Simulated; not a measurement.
# Which axis? Three views of O₂

O₂, tetragonal, space group P4/mmm (No. 123); a = 1.772 Å and c = 3.149 Å. This is the relaxed structure, by r²SCAN.

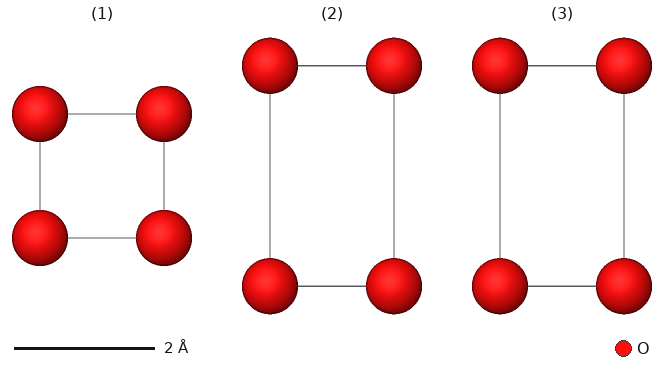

## Questions

1. Which panel looks down c?

## Answers

1. Panel (1). Down c the outline of a tetragonal cell is a square, 1.77 Å on a side. The other two show rectangles of 1.77 by 3.15 Å.

Atoms that lie behind one another merge in such a view: the 8 balls drawn show at 4 places down a, 4 places down b and 4 places down c.

Whether O₂ takes this structure at room conditions isn't tested here.

Measured cost: 21 s on 4 threads of Arm Neoverse N1, shared host (cell relaxation, r2SCAN, O, 1 atom, k-mesh 24×24×12, cutoff 500 eV).
